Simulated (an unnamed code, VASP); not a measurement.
# Cross-check of ScHCl between VASP and the unnamed code

Wanted: the spread between two codes on one cell, functional and k mesh. The cell is taken from a series of runs on this material, whose earlier steps may have relaxed or scaled it; both programs get it as it stands.

Program: the unnamed code. Level of theory: plane waves, with VASP 6.6.1 beside it; single point at LDA. Results are calculated unless marked as measured.

## 1. Set-up

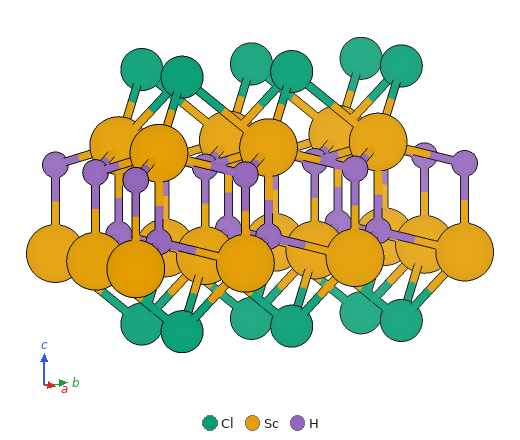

Start, viewed from the side, with the c axis up; chlorine teal, scandium orange, hydrogen purple. 2×3×1 cells are drawn. Some periodic images of atoms are drawn too.

The cell holds 6 atoms: 2 Cl, 2 Sc and 2 H. Its edges and angles: a = 3.495 Å, b = 3.495 Å, c = 20.744 Å, α = 90.0°, β = 90.0°, γ = 120.0°. It derives from ScHCl. As first built, before any earlier steps moved the atoms: kind sheets cut from a layered crystal; sheets 1. Vacuum lies along c.

## 2. The unnamed code: single point, LDA

The unnamed code runs on its default PAW (the set named soft_2) files.

A single point gives forces, pressure and levels at one fixed geometry, so differences don't come from the geometry; what else differs is listed under the comparison.

Input file input.yaml:

```yaml
crystal:
  lattice:
    - [3.495253366, 0.0, 0.0]
    - [-1.747626683, 3.026978208, 0.0]
    - [0.0, 0.0, 20.7437988004]
  atoms:
    - { symbol: Cl, position: [0.333333333, 0.666666667, 0.638446165] }
    - { symbol: Cl, position: [0.333333333, 0.666666667, 0.361553835] }
    - { symbol: Sc, position: [0.666666667, 0.333333333, 0.560478817] }
    - { symbol: Sc, position: [0.0, 0.0, 0.439521183] }
    - { symbol: H, position: [0.0, 0.0, 0.536009947] }
    - { symbol: H, position: [0.666666667, 0.333333333, 0.463990053] }
hamiltonian:
  xc: lda
  pseudopotentials: { kind: paw }
kpoints:
  mp_grid: { grid: [3, 3, 1] }
scf:
  occupations: { method: gaussian, width: 0.05 }
  n_extra_bands: 5
efield:
  axis: 3
  dipole_correction: true
  ramp_width: 0.04
output:
  forces: true
  eigenvalues: true
  write_density: true
  write_potential: true
  elf: true
  volumetric_format: npy
```

On the command line:

```sh
> dft run input.yaml --threads 4 --pin off --max-ram 9216MiB --backend cpu --events-out ev --progress --plain --runs-dir out
```

Numbers of over 12 decimals in the logs are rounded to 6 here.

The log of the run:

```text
scf.n_extra_bands = 5 over 19 filled bands (N_el = 38.0): the run solves 24 bands
Engine: dft, aarch64-unknown-linux-gnu
Pseudopotentials: kind: paw
Pseudopotential: Cl, paw, valence charge 7, recommended cutoff 420 eV (normal), Cl.paw
Pseudopotential: Sc, paw, valence charge 11, recommended cutoff 420 eV (normal), Sc.paw
Pseudopotential: H, paw, valence charge 1, recommended cutoff 420 eV (normal), H.paw
Functional definition: SPW92
  exchange = slater_x
  correlation = pw_c
Crystal: 6 atoms, lattice volume = 219.471 Å³
Basis set: ecut = 420 eV, 4263 PW (Γ)
Bands: 24, of which v1, the nominal top of the filled ones, is band 19 counted from 1 (18 counted from 0)
Symmetry: 6 space group operations
k-points: 3 of 9 (time reversal used)
Non-local potential: Cl, projectors of the file, l = 0: 2, l = 1: 2, l = 2: 2
Non-local potential: Sc, projectors of the file, l = 0: 3, l = 1: 2, l = 2: 3, l = 3: 1
Non-local potential: H, projectors of the file, l = 0: 2, l = 1: 1
PAW form: soft (Blöchl's): semilocal exchange-correlation on the pseudo side does not see the compensation charge
PAW frozen core: Cl, regenerated for the run's functional, and the local potential with it (the file was generated under x = pbe(κ = 0.804, μ = 0.219515), c = pbe(β = 0.066725))
PAW frozen core: Sc, regenerated for the run's functional, and the local potential with it (the file was generated under x = pbe(κ = 0.804, μ = 0.219515), c = pbe(β = 0.066725))
PAW one-centre angular grid: Cl, 110 points (default); XC on 64 Gauss nodes
PAW one-centre angular grid: Sc, 590 points (default); XC on 64 Gauss nodes
PAW one-centre angular grid: H, 110 points (default); XC on 64 Gauss nodes
Initial density: superposition of atomic densities (neutral atoms: chi_scale 0, normalization atom), corrected by the library's trained network
Initial wavefunctions: pseudopotential atomic-orbital guess
Functional: x = slater, c = lda
SCF iter   1: F=—  HF=-6306.055193 eV  |F-HF|=—  |Δ(HF+E_count)|=         —  Δρ=5.26e-3  dr2=5.93e-2  ethr=1.77e-3  p=0.000 e·Å  D=1.39e-14 V/Å  ΔV_dip=-0.00 eV  dr2_dipole=3.57e-8  V_vac-E_F(+/−)=4.26/4.26 eV  ⟨swp⟩=6.0  Hψ=335  notcnv=0
efield: sawtooth ramp at fractional position 0.9800 (placed from the atoms, in the widest stretch of the axis that holds none; the zero of the levels goes with the place), width 0.0400; the density the first Hamiltonian is built on has a dipole p = 0.000 e·Å; the dipole correction subtracts the counter field D = 1.39e-14 V/Å, which shifts the + side's vacuum level by -0.00 eV against the − side's; the planar-averaged density in the ramp window peaks in size at 3.6e-5 e/Å³
preconditioner: auto → LDOS  [insulator: Δε(μ)=1.416 eV  Ē_g=8.441 eV  σ=0.050 eV  W_gap=0.83  n_scr=12 (ndim 8)  ℏωp=11.8 eV  f_vac=0.573  D(μ)=9.42/eV (n_scr^D=96)  ε∞_Penn≈2.9  β→1.0]
SCF iter   2: F=—  HF=-6306.041309 eV  |F-HF|=—  |Δ(HF+E_count)|=   1.39e-2  Δρ=1.94e-3  dr2=6.10e-3  ethr=1.56e-4  p=-0.000 e·Å  D=-4.21e-5 V/Å  ΔV_dip=0.00 eV  dr2_dipole=2.07e-9  V_vac-E_F(+/−)=4.08/4.08 eV  ⟨swp⟩=2.3  Hψ=140  notcnv=0  defer=1
SCF iter   3: F=—  HF=-6306.041204 eV  |F-HF|=—  |Δ(HF+E_count)|=   1.05e-4  Δρ=8.67e-4  dr2=3.27e-3  ethr=1.60e-5  p=-0.000 e·Å  D=-1.54e-5 V/Å  ΔV_dip=0.00 eV  dr2_dipole=2.04e-9  V_vac-E_F(+/−)=4.07/4.07 eV  ⟨swp⟩=2.0  Hψ=128  notcnv=0  defer=1
SCF iter   4: F=—  HF=-6306.040820 eV  |F-HF|=—  |Δ(HF+E_count)|=   3.83e-4  Δρ=4.50e-4  dr2=1.03e-3  ethr=8.61e-6  p=0.000 e·Å  D=5.21e-7 V/Å  ΔV_dip=-0.00 eV  dr2_dipole=2.28e-9  V_vac-E_F(+/−)=4.06/4.06 eV  ⟨swp⟩=3.0  Hψ=118  notcnv=0  defer=1
SCF iter   5: F=—  HF=-6306.040690 eV  |F-HF|=—  |Δ(HF+E_count)|=   1.30e-4  Δρ=2.59e-4  dr2=3.06e-4  ethr=2.71e-6  p=0.000 e·Å  D=1.44e-6 V/Å  ΔV_dip=-0.00 eV  dr2_dipole=8.67e-11  V_vac-E_F(+/−)=4.04/4.04 eV  ⟨swp⟩=2.0  Hψ=110  notcnv=0  defer=1
SCF iter   6: F=—  HF=-6306.040641 eV  |F-HF|=—  |Δ(HF+E_count)|=   4.93e-5  Δρ=1.00e-4  dr2=7.34e-5  ethr=8.06e-7  p=0.000 e·Å  D=1.64e-6 V/Å  ΔV_dip=-0.00 eV  dr2_dipole=1.12e-10  V_vac-E_F(+/−)=4.03/4.03 eV  ⟨swp⟩=2.0  Hψ=110  notcnv=0  defer=1
SCF iter   7: F=—  HF=-6306.040735 eV  |F-HF|=—  |Δ(HF+E_count)|=   9.43e-5  Δρ=3.30e-5  dr2=6.35e-6  ethr=1.93e-7  p=-0.000 e·Å  D=-3.39e-7 V/Å  ΔV_dip=0.00 eV  dr2_dipole=6.00e-11  V_vac-E_F(+/−)=4.03/4.03 eV  ⟨swp⟩=2.0  Hψ=95  notcnv=0  defer=1
SCF iter   8: F=—  HF=-6306.040738 eV  |F-HF|=—  |Δ(HF+E_count)|=   2.23e-6  Δρ=1.79e-5  dr2=7.38e-7  ethr=1.67e-8  p=-0.000 e·Å  D=-8.67e-7 V/Å  ΔV_dip=0.00 eV  dr2_dipole=7.45e-11  V_vac-E_F(+/−)=4.03/4.03 eV  ⟨swp⟩=2.0  Hψ=98  notcnv=0  defer=1
SCF iter   9: F=—  HF=-6306.040738 eV  |F-HF|=—  |Δ(HF+E_count)|=   6.08e-7  Δρ=6.18e-6  dr2=1.17e-7  ethr=1.94e-9  p=-0.000 e·Å  D=-6.04e-7 V/Å  ΔV_dip=0.00 eV  dr2_dipole=4.58e-11  V_vac-E_F(+/−)=4.03/4.03 eV  ⟨swp⟩=3.0  Hψ=146  notcnv=0  defer=1
SCF iter  10: F=-6306.040738 eV  HF=-6306.040738 eV  |F-HF|=2.51e-8  |Δ(HF+E_count)|=   1.85e-7  Δρ=1.92e-6  dr2=5.76e-9  ethr=2.63e-10  p=-0.000 e·Å  D=-4.20e-7 V/Å  ΔV_dip=0.00 eV  dr2_dipole=2.82e-11  V_vac-E_F(+/−)=4.03/4.03 eV  ⟨swp⟩=12.0  Hψ=537  notcnv=0
SCF 1 converged in 10 iterations: F = -6306.040738 eV  dr2 = 5.76e-9
  greatest PAW one-centre occupation: 0.998 electrons in one spin orbital (limit 2), on the Sc atom at site 3 (counted from 0), in its partial waves of l = 0
WARN: The output density's exchange-correlation potential varies sharply where the density is thin. Do not read a vacuum level from v_tot or v_xc, or from such a field of the output density. On a cell that repeats whose density bears no net charge and no dipole along the vacuum's axis use v_es (v_loc + v_h of the components); under efield.dipole_correction with no amplitude use v_es + v_field, which holds any externa [...]
SCF converged after 10 iterations
Free energy (F): -6306.040738 eV
Harris-Foulkes:  -6306.040738 eV  (|F-HF|=2.51e-8)
Internal energy: -6306.028960 eV  (E = F + TS)
E sigma→0 (E₀):  -6306.034849 eV
Entropy (-TS):   -0.011778 eV (-1.963 meV/atom)
Fermi energy:    1.263867 eV
Dipole field:    D = 0.000006 V/Å  (p = 0.000008 e·Å, saw-weighted, corrected)
Work function:   Φ+ = 4.0251 eV   Φ− = 4.0252 eV
Levels:          The Fermi level and band energies are counted from a zero that moves with the ramp; work functions are not
--- Per-component energies (eV) ---
  E_band       = -663.789548
  E_kinetic    = 874.495816
  E_local      = -20553.331527  (includes V_loc(G=0)·N_el)
  E_nonlocal   = 233.398739
  E_hartree    = 9769.543705
  E_xc         = -438.392245
  E_vxc        = -526.562629  (∫ρ·V_xc dr)
  E_paw        = -3070.672244  (= ΣΔE_a)
  E_vpaw       = -230.872764  (= ΣTr[D̂ρ^β])
  E_aug_tail   = -0.002098  (compensation charges beyond the density's cutoff)
  E_efield     = 0.000000  (sawtooth field / dipole correction)
  E_vefield    = 0.000000  (∫n·V_field dr)
  E_ewald      = 6877.940065
  E_core_change = 0.990829  (= ΣΔE_core)
  E_smearing   = -0.011778  (= −TS)
  E_closure    = -0.000000  (closes the sum)
  Σ components = -6306.040738   (vs F -6306.040738, Δ=0.00e0)
--- Forces (eV/Å), atoms counted from 1 ---
  atom   1  Cl     0.00000000    -0.00000000    -0.56530051
  atom   2  Cl     0.00000000     0.00000000     0.56529975
  atom   3  Sc     0.00000000     0.00000000     0.56201380
  atom   4  Sc     0.00000000    -0.00000000    -0.56201131
  atom   5  H      0.00000000    -0.00000000    -0.05717134
  atom   6  H      0.00000000     0.00000000     0.05716493
  max |Σ_I F_I| component: 4.69e-6 eV/Å
--- Band table (eV) ---
  k-point 0: bands = [... 15 lower, -3.3036, -3.3036, -2.8005, 1.4393, 1.4393, 1.6266, 1.8526, 1.8526, ... 1 higher]
  k-point 1: bands = [... 15 lower, -3.6958, -3.6688, -3.6427, -0.1503, 1.2981, 1.7551, 2.7191, 2.7927, ... 1 higher]
  k-point 2: bands = [... 15 lower, -4.2740, -4.1468, -4.1468, -0.4343, 2.2083, 2.2083, 2.6583, 2.8995, ... 1 higher]
```

Run time: 0.74 s. Hardware: 4 threads of Arm Neoverse V2, shared host; peak memory 0.39 GiB.

The column dr2 measures how far the density is from self-consistency, as an energy; F and HF (Harris–Foulkes) agree once it is small.

## 3. VASP: single point, LDA

The same cell, functional (in two slightly different forms), mesh and smearing now go to VASP, with its own data sets and cutoff.

Lines of VASP's logs that name or quote its potential files are left out.

Input file INCAR:

```
SYSTEM = ScHCl
PREC = Accurate
ENCUT = 610
EDIFF = 1E-06
NELM = 100
ISMEAR = 0
SIGMA = 0.05
LREAL = .FALSE.
ALGO = Normal
GGA = CA
NBANDS = 25
LORBIT = 11
LWAVE = .FALSE.
LCHARG = .FALSE.
NCORE = 2
ISIF = 0
LDIPOL = .TRUE.
IDIPOL = 3
DIPOL = 0.5 0.5 0.5
LVHAR = .TRUE.
```

Input file POSCAR:

```
ScHCl
1.0
    3.4952533660      0.0000000000      0.0000000000
   -1.7476266830      3.0269782080      0.0000000000
    0.0000000000      0.0000000000     20.7437988004
Cl Sc H
2 2 2
Direct
    0.3333333330      0.6666666670      0.6384461650
    0.3333333330      0.6666666670      0.3615538350
    0.6666666670      0.3333333330      0.5604788170
    0.0000000000      0.0000000000      0.4395211830
    0.0000000000      0.0000000000      0.5360099470
    0.6666666670      0.3333333330      0.4639900530
```

Input file KPOINTS:

```
Automatic mesh
0
Gamma
3 3 1
0 0 0
```

The projector-augmented-wave data sets are Cl_GW, Sc_sv_GW and H_GW (LDA family, release 64).

On the command line:

```sh
> mpirun -np 2 vasp_std
```

The log of the run:

```text
[banner, memory and clock lines left out]
running    2 mpi-ranks, on    1 nodes
 distrk:  each k-point on    2 cores,    1 groups
 distr:  one band on    2 cores,    1 groups

 POSCAR found type information on POSCAR ClScH
 POSCAR found :  3 types and       6 ions
 LDA part: xc-table for (Slater(with rela. corr.)+CA(PZ))
 , standard interpolation
 POSCAR, INCAR and KPOINTS ok, starting setup
 FFT: planning ... GRIDC
 FFT: planning ... GRID_SOFT
 FFT: planning ... GRID
 WAVECAR not read
 entering main loop
       N       E                     dE             d eps       ncg     rms          rms(c)
DAV:   1     0.723758321465E+03    0.72376E+03   -0.16408E+04   150   0.144E+03
DAV:   2     0.958585064655E+02   -0.62790E+03   -0.60926E+03   291   0.937E+02
DAV:   3    -0.400599616222E+02   -0.13592E+03   -0.13546E+03   276   0.285E+02
DAV:   4    -0.444845510319E+02   -0.44246E+01   -0.44138E+01   260   0.902E+01
DAV:   5    -0.445971330607E+02   -0.11258E+00   -0.11236E+00   252   0.137E+01    0.146E+01
DAV:   6    -0.392949087861E+02    0.53022E+01   -0.12581E+01   276   0.378E+01    0.845E+00
DAV:   7    -0.385962121680E+02    0.69870E+00   -0.44221E+00   268   0.169E+01    0.476E+00
DAV:   8    -0.385465047152E+02    0.49707E-01   -0.83676E-01   260   0.143E+01    0.907E-01
DAV:   9    -0.385236887802E+02    0.22816E-01   -0.18654E-01   276   0.633E+00    0.343E-01
DAV:  10    -0.385201915476E+02    0.34972E-02   -0.19011E-02   252   0.123E+00    0.183E-01
DAV:  11    -0.385186410005E+02    0.15505E-02   -0.37811E-03   268   0.575E-01    0.907E-02
DAV:  12    -0.385188095651E+02   -0.16856E-03   -0.12541E-03   204   0.307E-01    0.463E-02
DAV:  13    -0.385199901929E+02   -0.11806E-02   -0.20449E-03   236   0.189E-01    0.336E-02
DAV:  14    -0.385205882554E+02   -0.59806E-03   -0.25318E-04   236   0.126E-01    0.150E-02
DAV:  15    -0.385209233181E+02   -0.33506E-03   -0.38859E-05   164   0.401E-02    0.103E-02
DAV:  16    -0.385210465685E+02   -0.12325E-03   -0.19366E-05   212   0.299E-02    0.450E-03
DAV:  17    -0.385210977456E+02   -0.51177E-04   -0.18678E-05   164   0.204E-02    0.368E-03
DAV:  18    -0.385211432790E+02   -0.45533E-04   -0.44878E-06   172   0.203E-02    0.219E-03
DAV:  19    -0.385212260141E+02   -0.82735E-04   -0.83637E-06   172   0.180E-02    0.210E-03
DAV:  20    -0.385212471645E+02   -0.21150E-04   -0.16041E-06   180   0.109E-02    0.140E-03
DAV:  21    -0.385212642712E+02   -0.17107E-04   -0.87080E-07   148   0.114E-02    0.811E-04
DAV:  22    -0.385212691601E+02   -0.48889E-05   -0.13790E-06   148   0.121E-02    0.570E-04
DAV:  23    -0.385212694968E+02   -0.33662E-06   -0.89262E-08   132   0.571E-03
   1 F= -.38521269E+02 E0= -.38515380E+02  d E =-.117781E-01
```

Parts of OUTCAR (step 3):

```text
ion  position               nearest neighbor table
   1  0.333  0.667  0.638-
   2  0.333  0.667  0.362-
   3  0.667  0.333  0.560-   6 2.00
   4  0.000  0.000  0.440-   5 2.00
   5  0.000  0.000  0.536-   4 2.00
   6  0.667  0.333  0.464-   3 2.00

  LATTYP: Found a hexagonal cell.
 ALAT       =     3.4952533660
 C/A-ratio  =     5.9348483867

 Subroutine GETGRP returns: Found 12 space group operations
 (whereof  6 operations were pure point group operations)

The static configuration has the point symmetry C_3v.
 The point group associated with its full space group is D_3d.

 Found      3 irreducible k-points:

   k-points           NKPTS =      3   k-points in BZ     NKDIM =      3   number of bands    NBANDS=     25

   dimension x,y,z NGX =    28 NGY =   28 NGZ =  168
   dimension x,y,z NGXF=    56 NGYF=   56 NGZF=  336

   ENCUT  =  610.0 eV  44.83 Ry    6.70 a.u.   7.04  7.04 41.77*2*pi/ulx,y,z

   NELECT =      38.0000    total number of electrons

 k-points in reciprocal lattice and weights: Automatic mesh
   0.00000000  0.00000000  0.00000000       0.111
   0.33333333 -0.00000000  0.00000000       0.667
   0.33333333  0.33333333  0.00000000       0.222

 dipolmoment           0.000000      0.000000     -0.000000 electrons x Angstroem

 average (electrostatic) potential at core
       1 -87.3306       2 -87.3306       3-102.2125       4-102.2125       5 -34.8754
       6 -34.8754

 E-fermi :   0.1432

 k-point     1 :       0.0000    0.0000    0.0000
  band No.  band energies     occupation
    ...
     14      -4.4603      2.00000
     15      -4.4603      2.00000
     16      -4.4198      2.00000
     17      -4.4198      2.00000
     18      -3.9170      2.00000
     19       0.3191      0.00000
     20       0.3191      0.00000
     21       0.5063      0.00000
     22       0.7328      0.00000
     23       0.7328      0.00000
    ...

 k-point     2 :       0.3333   -0.0000    0.0000
  band No.  band energies     occupation
    ...
     15      -4.9629      2.00000
     16      -4.8120      2.00000
     17      -4.7850      2.00000
     18      -4.7575      2.00000
     19      -1.2698      2.00000
     20       0.1774      0.33333
     21       0.6354      0.00000
     22       1.5993      0.00000
     23       1.6722      0.00000
     24       1.8733      0.00000
    ...

 k-point     3 :       0.3333    0.3333    0.0000
  band No.  band energies     occupation
    ...
     15      -5.4399      2.00000
     16      -5.3894      2.00000
     17      -5.2602      2.00000
     18      -5.2602      2.00000
     19      -1.5529      2.00000
     20       1.0888      0.00000
     21       1.0888      0.00000
     22       1.5382      0.00000
     23       1.7795      0.00000
     24       1.7795      0.00000
    ...

  energy-cutoff  :      610.00
  volume of cell :      219.47
      direct lattice vectors                 reciprocal lattice vectors
     3.495253366  0.000000000  0.000000000     0.286102292  0.165181235  0.000000000
    -1.747626683  3.026978208  0.000000000     0.000000000  0.330362471  0.000000000
     0.000000000  0.000000000 20.743798800     0.000000000  0.000000000  0.048207178

 POSITION                                       TOTAL-FORCE (eV/Angst)
 -----------------------------------------------------------------------------------
     -0.00000      2.01799     13.24380        -0.000000     -0.000000     -0.556060
     -0.00000      2.01799      7.50000         0.000000      0.000000      0.556060
      1.74763      1.00899     11.62646         0.000000      0.000000      0.564668
      0.00000      0.00000      9.11734        -0.000000     -0.000000     -0.564668
      0.00000      0.00000     11.11888        -0.000000      0.000000     -0.056651
      1.74763      1.00899      9.62492        -0.000000     -0.000000      0.056651
 -----------------------------------------------------------------------------------
    total drift:                               -0.000003      0.000002     -0.000003

  FREE ENERGIE OF THE ION-ELECTRON SYSTEM (eV)
  ---------------------------------------------------
  free  energy   TOTEN  =       -38.5212694968 eV

  energy  without entropy=      -38.5094913888  energy(sigma->0) =      -38.51538044

 vacuum level on the upper side and lower side of the slab         4.179         4.179

 total charge
# of ion       s       p       d       f       tot
--------------------------------------------------
    1        1.580   3.480   0.023   0.000   5.082
    2        1.580   3.480   0.023   0.000   5.082
    3        2.036   5.792   0.766   0.005   8.599
    4        2.036   5.792   0.766   0.005   8.599
    5        0.555   0.010   0.000   0.000   0.565
    6        0.555   0.010   0.000   0.000   0.565
--------------------------------------------------
tot          8.342  18.562   1.578   0.010  28.492
```

## 4. Side by side

Known differences besides the PAW data sets themselves: the two LDA forms differ slightly; the cutoff is 420 eV in the unnamed code and 610 eV in VASP; the unnamed code makes its cores anew for this functional, VASP keeps those of its LDA data sets. Total energies have different zeros and are not compared.

Compared:

| quantity | unnamed code | VASP | difference |
| --- | --- | --- | --- |
| work function, lower of the two faces (eV) | 4.03 | 4.04 | -0.01 |
| work function, higher of the two faces (eV) | 4.03 | 4.04 | -0.01 |

Forces (eV/Å; atoms numbered as in POSCAR):

| atom | unnamed code x, y, z | VASP x, y, z |
| --- | --- | --- |
| Cl1 | 0.000, 0.000, -0.565 | 0.000, 0.000, -0.556 |
| Cl2 | 0.000, 0.000, 0.565 | 0.000, 0.000, 0.556 |
| Sc3 | 0.000, 0.000, 0.562 | 0.000, 0.000, 0.565 |
| Sc4 | 0.000, 0.000, -0.562 | 0.000, 0.000, -0.565 |
| H5 | 0.000, 0.000, -0.057 | 0.000, 0.000, -0.057 |
| H6 | 0.000, 0.000, 0.057 | 0.000, 0.000, 0.057 |

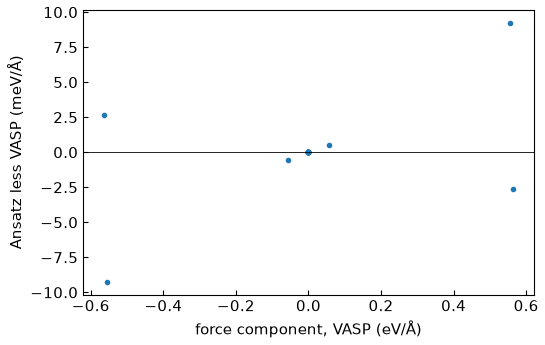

Difference of the force components against their size.

The forces differ by 3.2 meV/Å r.m.s., which is 1.2 % of the r.m.s. force of 0.26 eV/Å (both taken over all components).

## 5. What moves the difference

How far does this hang on the set-up? Further runs change one program's set-up at a time, as the table lists.

| run | r.m.s. force difference (% of the r.m.s. force) |
| --- | --- |
| as above | 1.2 |
| VASP with the data sets Cl_h, Sc_sv and H_h and a cutoff of 1120 eV | 4.8 |

## 6. Summary of results

| Quantity | Value |
| --- | --- |
| r.m.s. force difference (single point, LDA) | 1.2 % of the r.m.s. force |

The r.m.s. force difference is 1.2 % of the r.m.s. force (single point, LDA), within the 3 % picked in this series as the mark of a large difference. For single point, LDA: no further run halves the r.m.s. force difference (one raises it to 4.8 % of the r.m.s. force). How closely two codes agree says nothing of how well the functional describes the real material.

[Lines on the potential files, build, host, timing and source positions are cut from VASP's logs without a mark.]

[Logs are printed without paths, hosts, clocks, repeated set-up lines and the standing remarks that a program may print on its own settings, such as how far it seeks lower states.]

[Hosts, paths, dates, database ids (printed as entryN), source tags and the programs' standing remarks are cut or masked in the printed files.]
